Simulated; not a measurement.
# Single-point calculation, with input and output: CSi3

System: CSi3, multiplicity 5.
Method: UKS PBE0-D4/def2-TZVP.

The geometry comes from this level: r2SCAN-D4/def2-TZVP.

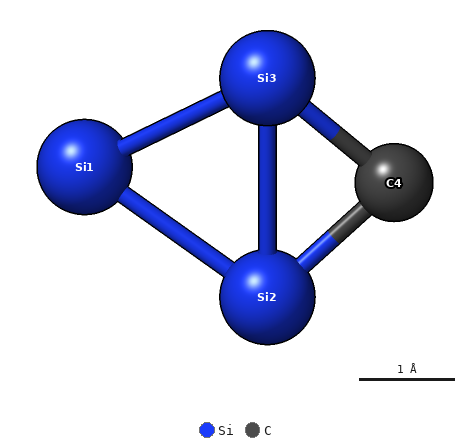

**Figure 1.** The structure as given in the input (ball-and-stick view, seen at a tilt; atoms are numbered from 1 in the order of the input). Bond lengths as drawn: C–Si 1.81 Å and Si–Si 2.38 to 2.43 Å.

## Input
```yaml
crystal:
  periodic: [false, false, false]
  atoms:
    - {symbol: Si, position_ang: [0.280145, -0.427890, 1.765255]}
    - {symbol: Si, position_ang: [-1.167385, -0.407112, -0.118742]}
    - {symbol: Si, position_ang: [1.178039, 0.184551, -0.347595]}
    - {symbol: C, position_ang: [-0.290799, 0.650452, -1.298927]}
basis:
  gaussian: {orbitals: def2-TZVP, initial_orbitals: start.molden}
magnetization: {spin_polarized: true, initial_magnetization: 4}
hamiltonian: {xc: pbe0, dispersion: d4}
scf: {omitted_lower_state_checks: [starts]}
output: {orbitals: {seedname: orbitals}}
```

Command:
```bash
dft run in.yaml --threads 4 --pin off --events-out ev --progress --plain --max-ram 3916MiB
```

## Output
```
Functional definition: PBE0
  name "PBE0"
  cite "Adamo & Barone, J. Chem. Phys. 110, 6158 (1999) doi:10.1063/1.478522"
  cite "Perdew, Burke & Ernzerhof, Phys. Rev. Lett. 77, 3865 (1996) doi:10.1103/PhysRevLett.77.3865"
  parent pbe
  parameter a = 0.25
  parameter kappa = 0.804
  parameter beta = 0.06672455060314922
  exchange = (1 - a)*pbe_x(kappa = kappa, mu = beta*pi^2/3) + a*exact_x
  correlation = pbe_c(beta = beta)
these checks for a lower state are left out or cut short: starts
984 factors; their error is unknown
mean field evaluation 1: about -24650.2087 eV, gradient 8.3e1 eV
mean field evaluation 2: about -24652.3208 eV, gradient 2.5e0 eV
mean field evaluation 4: about -24652.4638 eV, gradient 1.2e-1 eV
mean field evaluation 8: about -24652.4639 eV, gradient 1.9e-5 eV
mean field -24652.46389075 eV, -905.9613379448 hartree, gradient 1.9e-5 eV, S^2 6.032025; 0 other end points of the search recorded, 0 dependent functions left out
reference -24652.46391710 eV, -905.9613389132 hartree; 26, 22 occupied and 116, 120 virtual orbitals, 984 factors
Total energy: -24652.63805949 eV, -905.9677385282 hartree
Checks for a lower state left out: starts
```

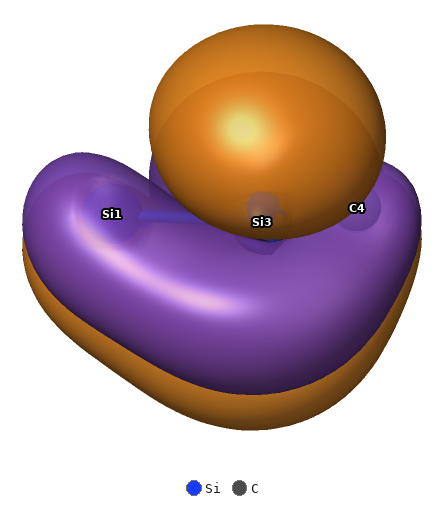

**Figure 2.** One frontier orbital at ±0.05 Å⁻³ᐟ² (orange and purple are the two phases), seen from the side. The LUMO (α), at −2.38 eV. By Hirshfeld shares it lies mainly on Si2 (40 %), Si3 (40 %) and Si1 (10 %).

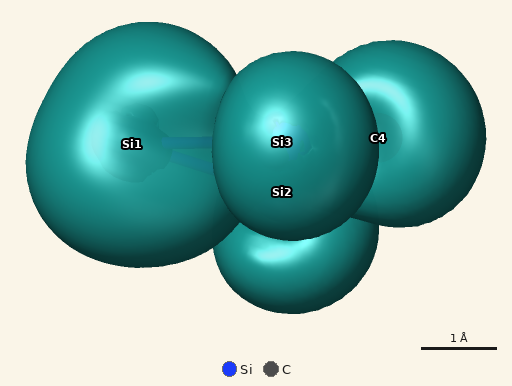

**Figure 3.** Isosurfaces of the spin density (α minus β) at +0.03 (teal) and −0.03 e/Å³ (pink), seen from the side. The unpaired spin (4 electrons) lies mostly on Si1 (about 1.1), C4 (about 1.1), Si2 (about 0.9) and Si3 (about 0.9), in electrons by Hirshfeld's partition.

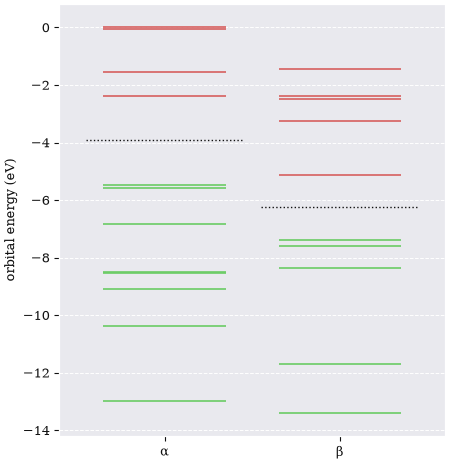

**Figure 4.** Orbital energies near the frontier for α and β spins; the dotted line parts filled from empty levels, and levels within 0.02 eV of each other stand side by side. α: highest filled −5.48 eV, lowest empty −2.38 eV, 3.10 eV apart; β: highest filled −7.38 eV, lowest empty −5.11 eV, 2.27 eV apart.

## Summary

| quantity | value |
| --- | --- |
| outcome | converged |
| total energy | −24652.6381 eV |
| mean-field energy | −24652.4639 eV |
| dispersion energy | −0.1741 eV |
| ⟨S²⟩ | 6.032 |
| SCF solution under orbital rotations | stable |
| HOMO (either spin) | −5.48 eV |
| LUMO (either spin) | −5.11 eV |
| hardware | 4 threads of Arm Neoverse V2, 23 GiB of memory available, shared host |
| wall time | 3.4 s (CPU time 13 s) |
| peak memory | 0.4 GiB |
